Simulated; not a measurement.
# CHN (singlet): RKS PBE0, RPA-PBE over a scan of the distance C2–H3, 6-31G, part 2 of 2

Gaussian basis; 6-31G, all electrons in the functionals, frozen cores in the correlation of double hybrids and RPA.

## (13) RPA-PBE, 1.684 Å

File in.yaml:

```yaml
crystal:
  periodic: [false, false, false]
  atoms:
    - {symbol: N, position_ang: [0.000000, 0.000000, 1.325071]}
    - {symbol: C, position_ang: [0.000000, 0.000000, 0.179465]}
    - {symbol: H, position_ang: [0.000000, 0.000000, -1.504535]}
basis:
  gaussian: {orbitals: 6-31G}
magnetization: {spin_polarized: true, initial_magnetization: 0}
hamiltonian: {xc: {name: PBE}}
correlation: {method: rpa, electrons: outside_noble_gas}
```

Launch:

```console
dft run in.yaml --threads 1 --pin off --events-out ev --progress --plain --max-ram 2393MiB
```

The log of the run:

```text
Functional definition: PBE
  name "PBE"
  cite "Perdew, Burke & Ernzerhof, Phys. Rev. Lett. 77, 3865 (1996) doi:10.1103/PhysRevLett.77.3865"
  parent pbe
  parameter kappa = 0.804
  parameter beta = 0.06672455060314922
  exchange = pbe_x(kappa = kappa, mu = beta*pi^2/3)
  correlation = pbe_c(beta = beta)
291 factors; integrals over basis functions are off by at most 1.9e-4 eV
mean field evaluation 1: about -2529.5552 eV, gradient 3.4e1 eV
mean field evaluation 2: about -2529.5486 eV, gradient 3.4e1 eV
mean field evaluation 4: about -2531.2393 eV, gradient 2.9e1 eV
mean field evaluation 8: about -2535.5890 eV, gradient 2.1e-1 eV
mean field evaluation 16: about -2535.5871 eV, gradient 5.9e-6 eV
mean field evaluation 32: about -2517.5261 eV, gradient 1.3e1 eV
a density is far from that of the atoms, so the factors are made again for it
313 factors; integrals over basis functions are off by at most 3.9e-5 eV
mean field evaluation 64: about -2535.5871 eV, gradient 1.6e-2 eV
mean field evaluation 96: about -2535.2879 eV, gradient 4.1e0 eV
mean field -2535.58710794 eV, -93.1811075340 hartree, gradient 1.2e-6 eV, S^2 0.000000; 3 other end points of the search recorded, 0 dependent functions left out
2 core orbitals not correlated: weight in the atoms' cores, before any rotation towards them, 1.000 or more for the frozen orbitals, at most 0.000 for the correlated occupied ones
reference -2522.18925263 eV, -92.6887454328 hartree; 5, 5 occupied and 13, 13 virtual orbitals, 313 factors
Total energy: -2531.41914725 eV, -93.0279378038 hartree
```

Wall time 1.3 s (1 thread of Arm Neoverse V1, shared host).

From the report: ⟨S²⟩ of the determinant 0.000 (pure singlet: 0.00).

From 1.069 Å: +57.8 kcal/mol.

## (14) RPA-PBE, 1.999 Å

File in.yaml:

```yaml
crystal:
  periodic: [false, false, false]
  atoms:
    - {symbol: N, position_ang: [0.000000, 0.000000, -1.430071]}
    - {symbol: C, position_ang: [0.000000, 0.000000, -0.284465]}
    - {symbol: H, position_ang: [0.000000, 0.000000, 1.714535]}
basis:
  gaussian: {orbitals: 6-31G}
magnetization: {spin_polarized: true, initial_magnetization: 0}
hamiltonian: {xc: {name: PBE}}
correlation: {method: rpa, electrons: outside_noble_gas}
```

Launched as before.

The log of the run:

```text
Functional definition: PBE
  name "PBE"
  cite "Perdew, Burke & Ernzerhof, Phys. Rev. Lett. 77, 3865 (1996) doi:10.1103/PhysRevLett.77.3865"
  parent pbe
  parameter kappa = 0.804
  parameter beta = 0.06672455060314922
  exchange = pbe_x(kappa = kappa, mu = beta*pi^2/3)
  correlation = pbe_c(beta = beta)
291 factors; integrals over basis functions are off by at most 1.9e-4 eV
mean field evaluation 1: about -2526.5643 eV, gradient 3.5e1 eV
mean field evaluation 2: about -2526.5577 eV, gradient 3.5e1 eV
mean field evaluation 4: about -2525.2885 eV, gradient 3.8e1 eV
mean field evaluation 8: about -2534.1884 eV, gradient 7.2e-1 eV
mean field evaluation 16: about -2534.1916 eV, gradient 9.9e-5 eV
mean field evaluation 32: about -2513.5711 eV, gradient 2.0e1 eV
a density is far from that of the atoms, so the factors are made again for it
311 factors; integrals over basis functions are off by at most 7.9e-5 eV
mean field evaluation 64: about -2534.1671 eV, gradient 1.7e0 eV
mean field evaluation 96: about -2495.8808 eV, gradient 3.9e1 eV
mean field -2534.19154613 eV, -93.1298215836 hartree, gradient 1.2e-6 eV, S^2 0.000000; 3 other end points of the search recorded, 0 dependent functions left out
2 core orbitals not correlated: weight in the atoms' cores, before any rotation towards them, 1.000 or more for the frozen orbitals, at most 0.000 for the correlated occupied ones
reference -2520.18738971 eV, -92.6151783275 hartree; 5, 5 occupied and 13, 13 virtual orbitals, 311 factors
Total energy: -2530.16048400 eV, -92.9816827827 hartree
```

Wall time 1.3 s (1 thread of Arm Neoverse V1, shared host).

From the report: ⟨S²⟩ of the determinant 0.000 (pure singlet: 0.00).

From 1.069 Å: +86.8 kcal/mol.

## (15) RPA-PBE, 2.384 Å

File in.yaml:

```yaml
crystal:
  periodic: [false, false, false]
  atoms:
    - {symbol: N, position_ang: [0.000000, 0.000000, -1.558404]}
    - {symbol: C, position_ang: [0.000000, 0.000000, -0.412798]}
    - {symbol: H, position_ang: [0.000000, 0.000000, 1.971202]}
basis:
  gaussian: {orbitals: 6-31G}
magnetization: {spin_polarized: true, initial_magnetization: 0}
hamiltonian: {xc: {name: PBE}}
correlation: {method: rpa, electrons: outside_noble_gas}
```

Launched as before.

The log of the run:

```text
Functional definition: PBE
  name "PBE"
  cite "Perdew, Burke & Ernzerhof, Phys. Rev. Lett. 77, 3865 (1996) doi:10.1103/PhysRevLett.77.3865"
  parent pbe
  parameter kappa = 0.804
  parameter beta = 0.06672455060314922
  exchange = pbe_x(kappa = kappa, mu = beta*pi^2/3)
  correlation = pbe_c(beta = beta)
291 factors; integrals over basis functions are off by at most 1.9e-4 eV
mean field evaluation 1: about -2523.5227 eV, gradient 3.5e1 eV
mean field evaluation 2: about -2523.5153 eV, gradient 3.5e1 eV
mean field evaluation 4: about -2516.1639 eV, gradient 4.4e1 eV
mean field evaluation 8: about -2527.9129 eV, gradient 2.1e1 eV
mean field evaluation 16: about -2532.9795 eV, gradient 1.2e-2 eV
mean field evaluation 32: about -2450.5726 eV, gradient 9.6e1 eV
mean field evaluation 64: about -2514.5153 eV, gradient 1.5e1 eV
a density is far from that of the atoms, so the factors are made again for it
309 factors; integrals over basis functions are off by at most 1.1e-4 eV
mean field evaluation 96: about -2529.6822 eV, gradient 1.8e1 eV
mean field evaluation 128: about -2531.0236 eV, gradient 1.1e1 eV
mean field evaluation 160: about -2502.8298 eV, gradient 2.4e1 eV
mean field -2533.19494750 eV, -93.0931972595 hartree, gradient 1.1e-6 eV, S^2 0.578942; 4 other end points of the search recorded, 0 dependent functions left out
2 core orbitals not correlated: weight in the atoms' cores, before any rotation towards them, 1.000 or more for the frozen orbitals, at most 0.000 for the correlated occupied ones
reference -2519.96583534 eV, -92.6070363546 hartree; 5, 5 occupied and 13, 13 virtual orbitals, 309 factors
Total energy: -2529.10548217 eV, -92.9429121805 hartree
```

It took 2.6 s on 1 thread of Arm Neoverse V1, shared host.

From the report: ⟨S²⟩ of the determinant 0.579 (pure singlet: 0.00). The determinant is far from a pure spin state, so its energy mixes those of several spin states (harmless only where they are near-degenerate, as at dissociation).

From 1.069 Å: +111.2 kcal/mol.

## (16) RPA-PBE, 2.847 Å

File in.yaml:

```yaml
crystal:
  periodic: [false, false, false]
  atoms:
    - {symbol: N, position_ang: [0.000000, 0.000000, -1.712737]}
    - {symbol: C, position_ang: [0.000000, 0.000000, -0.567131]}
    - {symbol: H, position_ang: [0.000000, 0.000000, 2.279869]}
basis:
  gaussian: {orbitals: 6-31G}
magnetization: {spin_polarized: true, initial_magnetization: 0}
hamiltonian: {xc: {name: PBE}}
correlation: {method: rpa, electrons: outside_noble_gas}
```

The command is unchanged.

The log of the run:

```text
Functional definition: PBE
  name "PBE"
  cite "Perdew, Burke & Ernzerhof, Phys. Rev. Lett. 77, 3865 (1996) doi:10.1103/PhysRevLett.77.3865"
  parent pbe
  parameter kappa = 0.804
  parameter beta = 0.06672455060314922
  exchange = pbe_x(kappa = kappa, mu = beta*pi^2/3)
  correlation = pbe_c(beta = beta)
291 factors; integrals over basis functions are off by at most 1.9e-4 eV
mean field evaluation 1: about -2521.4248 eV, gradient 3.4e1 eV
mean field evaluation 2: about -2521.4169 eV, gradient 3.4e1 eV
mean field evaluation 4: about -2510.4610 eV, gradient 4.5e1 eV
mean field evaluation 8: about -2519.8030 eV, gradient 2.6e1 eV
mean field evaluation 16: about -2532.0836 eV, gradient 3.0e-3 eV
mean field evaluation 32: about -2525.7157 eV, gradient 1.6e1 eV
mean field evaluation 64: about -2514.4441 eV, gradient 1.4e1 eV
mean field evaluation 96: about -2529.0179 eV, gradient 1.4e1 eV
a density is far from that of the atoms, so the factors are made again for it
309 factors; integrals over basis functions are off by at most 9.9e-5 eV
mean field evaluation 128: about -2511.6449 eV, gradient 4.5e1 eV
mean field evaluation 160: about -2515.7104 eV, gradient 1.4e1 eV
mean field evaluation 192: about -2532.4673 eV, gradient 2.5e0 eV
mean field -2532.80001357 eV, -93.0786837054 hartree, gradient 3.1e-6 eV, S^2 0.844884; 6 other end points of the search recorded, 0 dependent functions left out
2 core orbitals not correlated: weight in the atoms' cores, before any rotation towards them, 1.000 or more for the frozen orbitals, at most 0.000 for the correlated occupied ones
reference -2519.97252847 eV, -92.6072823225 hartree; 5, 5 occupied and 13, 13 virtual orbitals, 309 factors
Total energy: -2528.79646683 eV, -92.9315560762 hartree
```

Run time: 3.2 s. Hardware: 1 thread of Arm Neoverse V1, shared host.

From the report: ⟨S²⟩ of the determinant 0.845 (pure singlet: 0.00). The determinant is far from a pure spin state, so its energy mixes those of several spin states (harmless only where they are near-degenerate, as at dissociation).

From 1.069 Å: +118.3 kcal/mol.

## (17) RPA-PBE, 3.711 Å

File in.yaml:

```yaml
crystal:
  periodic: [false, false, false]
  atoms:
    - {symbol: N, position_ang: [0.000000, 0.000000, -2.000737]}
    - {symbol: C, position_ang: [0.000000, 0.000000, -0.855131]}
    - {symbol: H, position_ang: [0.000000, 0.000000, 2.855869]}
basis:
  gaussian: {orbitals: 6-31G}
magnetization: {spin_polarized: true, initial_magnetization: 0}
hamiltonian: {xc: {name: PBE}}
correlation: {method: rpa, electrons: outside_noble_gas}
```

Launched as before.

The log of the run:

```text
Functional definition: PBE
  name "PBE"
  cite "Perdew, Burke & Ernzerhof, Phys. Rev. Lett. 77, 3865 (1996) doi:10.1103/PhysRevLett.77.3865"
  parent pbe
  parameter kappa = 0.804
  parameter beta = 0.06672455060314922
  exchange = pbe_x(kappa = kappa, mu = beta*pi^2/3)
  correlation = pbe_c(beta = beta)
291 factors; integrals over basis functions are off by at most 2.3e-4 eV
mean field evaluation 1: about -2519.9485 eV, gradient 3.3e1 eV
mean field evaluation 2: about -2519.9401 eV, gradient 3.3e1 eV
mean field evaluation 4: about -2507.0111 eV, gradient 4.5e1 eV
mean field evaluation 8: about -2518.8935 eV, gradient 2.2e1 eV
mean field evaluation 16: about -2531.3356 eV, gradient 1.2e-3 eV
mean field evaluation 32: about -2532.6102 eV, gradient 9.8e-7 eV
mean field evaluation 64: about -2524.6431 eV, gradient 1.4e1 eV
mean field evaluation 96: about -2530.7102 eV, gradient 2.2e0 eV
a density is far from that of the atoms, so the factors are made again for it
312 factors; integrals over basis functions are off by at most 2.0e-4 eV
mean field evaluation 128: about -2531.3356 eV, gradient 1.2e-3 eV
mean field evaluation 160: about -2532.6101 eV, gradient 1.2e-6 eV
mean field evaluation 192: about -2522.9897 eV, gradient 1.6e1 eV
mean field -2532.61014557 eV, -93.0717061848 hartree, gradient 1.3e-6 eV, S^2 0.967166; 6 other end points of the search recorded, 0 dependent functions left out
2 core orbitals not correlated: weight in the atoms' cores, before any rotation towards them, 1.000 or more for the frozen orbitals, at most 0.000 for the correlated occupied ones
reference -2520.10510432 eV, -92.6121543953 hartree; 5, 5 occupied and 13, 13 virtual orbitals, 312 factors
Total energy: -2528.75783587 eV, -92.9301364146 hartree
```

Run time: 3.6 s. Hardware: 1 thread of Arm Neoverse V1, shared host.

From the report: ⟨S²⟩ of the determinant 0.967 (pure singlet: 0.00). The determinant is far from a pure spin state, so its energy mixes those of several spin states (harmless only where they are near-degenerate, as at dissociation).

From 1.069 Å: +119.2 kcal/mol.

## (18) The comparison

The yardstick is full CI for this spin, exact in this basis with these frozen cores. It comes from earlier runs at the same points. Energies in kcal/mol, counted from 1.069 Å; blanks weren't run or aren't comparable.

| level | 0.864 Å | 0.957 Å | 1.069 Å | 1.158 Å | 1.322 Å | 1.448 Å | 1.684 Å | 1.999 Å | 2.384 Å | 2.847 Å | 3.711 Å |
| --- | --- | --- | --- | --- | --- | --- | --- | --- | --- | --- | --- |
| FCI | 30.4 | 7.6 | 0.0 | 2.7 | 17.6 | 32.3 | 59.6 | 88.1 | 107.9 | 116.7 | 119.5 |
| RKS PBE0 | 29.0 | 6.9 | 0.0 | 3.4 | 19.7 | 35.9 | 67.0 | 102.9 | 135.4 | 160.6 | 183.3 |
| RPA-PBE | 31.3 | 8.1 | 0.0 | 2.4 | 16.6 | 30.9 | 57.8 | 86.8 | 111.2 | 118.3 | 119.2 |

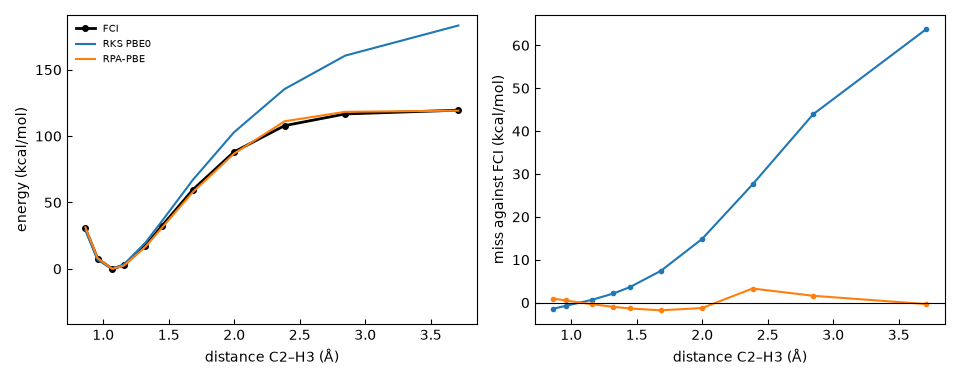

Left: the curves (the axis may cut off levels that run far away). Right: misses against FCI, in the same colours.

Largest miss and mean time a point (FCI took 2.1 min a point; shared hosts):

| level | largest miss (kcal/mol) | where | time a point |
| --- | --- | --- | --- |
| RKS PBE0 | +63.8 | 3.711 Å | 0.46 s |
| RPA-PBE | +3.3 | 2.384 Å | 1.5 s |

## (19) What came out

What follows sums up all 2 parts.

| quantity | value |
| --- | --- |
| span of the FCI curve | 119.5 kcal/mol |
| largest miss, RKS PBE0 | +63.8 kcal/mol (3.711 Å) |
| largest miss, RPA-PBE | +3.3 kcal/mol (2.384 Å) |

In words: Misses are known at 10 of 10 points at best, and only functionals with that many are ranked. Of the functionals, RPA-PBE keep the smallest largest miss at the points compared (at most 3.3 kcal/mol) and RKS PBE0 strays most (63.8 kcal/mol, at 3.711 Å). RPA-PBE clearly breaks the spin symmetry at some points (⟨S²⟩ up to 0.97 above the pure value), so energy there is bought with a mixed spin. Functionals and the yardstick converge differently with the basis, so part of each miss in 6-31G is the basis.
